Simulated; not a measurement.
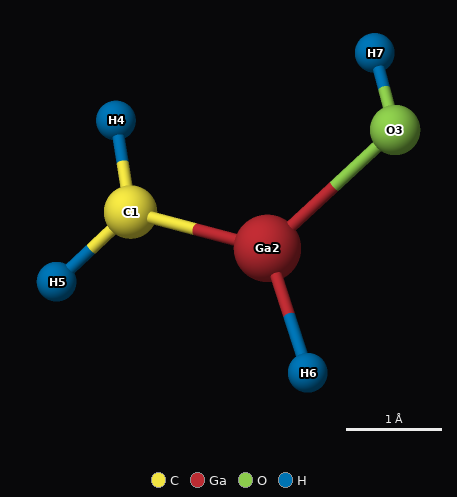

*The structure (ball-and-stick view, seen at an oblique angle; atoms are numbered from 1 in the order of the input). Sticks mark near contacts.*

Bond lengths as drawn: C–Ga 1.84 Å, C–H 1.09 Å, Ga–H 1.59 Å, Ga–O 1.87 Å and H–O 0.96 Å.

## Single-point calculation, with input and output: CH4GaO (charge −1)

CH4GaO, charge −1, SMILES [CH2-][GaH][OH], computed with RKS PBE0-D4/def2-TZVPPD.

The geometry is a minimum found at another level. The geometry comes from this level: PBE0-D4/def2-TZVPD.

### The program's output
```
Functional definition: PBE0
  name "PBE0"
  cite "Adamo & Barone, J. Chem. Phys. 110, 6158 (1999) doi:10.1063/1.478522"
  cite "Perdew, Burke & Ernzerhof, Phys. Rev. Lett. 77, 3865 (1996) doi:10.1103/PhysRevLett.77.3865"
  parent pbe
  parameter a = 0.25
  parameter kappa = 0.804
  parameter beta = 0.06672455060314922
  exchange = (1 - a)*pbe_x(kappa = kappa, mu = beta*pi^2/3) + a*exact_x
  correlation = pbe_c(beta = beta)
1018 factors; their error is unknown
mean field evaluation 1: about -55511.9273 eV, gradient 5.5e1 eV
mean field evaluation 2: about -55494.4919 eV, gradient 8.9e1 eV
mean field evaluation 4: about -55518.1728 eV, gradient 1.0e1 eV
mean field evaluation 8: about -55518.3417 eV, gradient 2.3e-1 eV
mean field evaluation 16: about -55518.5135 eV, gradient 7.9e-5 eV
mean field -55518.51349853 eV, -2040.2677392708 hartree, gradient 7.9e-5 eV, S^2 0.000000; 0 other end points of the search recorded, 0 dependent functions left out
reference -55518.51353828 eV, -2040.2677407319 hartree; 25, 25 occupied and 174, 174 virtual orbitals, 1018 factors
Total energy: -55518.62357817 eV, -2040.2717846229 hartree
```

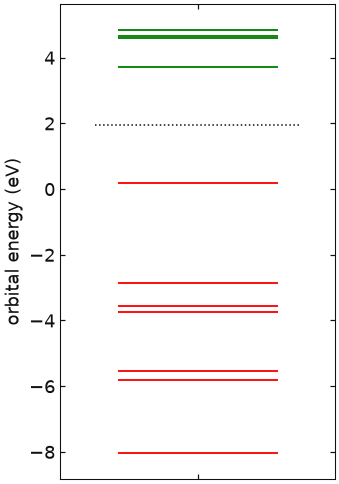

*Orbital energies near the frontier; the dotted line parts filled from empty levels, and levels within 0.02 eV of each other stand side by side.*

Highest filled 0.19 eV, lowest empty 3.71 eV, 3.52 eV apart.

This output came from the following input.

### Input file
```yaml
crystal:
  periodic: [false, false, false]
  atoms:
    - {symbol: C, position_ang: [-1.293545, -0.022497, -0.032653]}
    - {symbol: Ga, position_ang: [0.449239, -0.073673, 0.552956]}
    - {symbol: O, position_ang: [1.904247, 0.131353, -0.599926]}
    - {symbol: H, position_ang: [-1.576648, 0.128915, -1.073610]}
    - {symbol: H, position_ang: [-2.135645, -0.143579, 0.646597]}
    - {symbol: H, position_ang: [1.088624, -0.277525, 1.994631]}
    - {symbol: H, position_ang: [1.563728, 0.257017, -1.487995]}
basis:
  gaussian: {orbitals: "def2-TZVPPD.json"}
total_charge: -1
hamiltonian: {xc: pbe0, dispersion: d4}
output: {orbitals: {seedname: orbitals}}
```

Launched with:
```bash
dft run in.yaml --threads 2 --pin off --events-out ev --progress --plain --max-ram 4352MiB
```

### Results in brief

- outcome: converged
- total energy: −55518.6236 eV
- mean-field energy: −55518.5135 eV
- dispersion energy: −0.1100 eV
- SCF solution under orbital rotations: stable
- HOMO: 0.19 eV
- LUMO: 3.71 eV
- hardware: 2 threads of Arm Neoverse V1, 23 GiB of memory available, shared host
- wall time: 3.4 s (CPU time 6.4 s)
- peak memory: 0.42 GiB

### Remarks

The highest filled orbital lies above zero: either the extra electron isn't bound at this level, or the self-interaction error of the functional lifts the level.
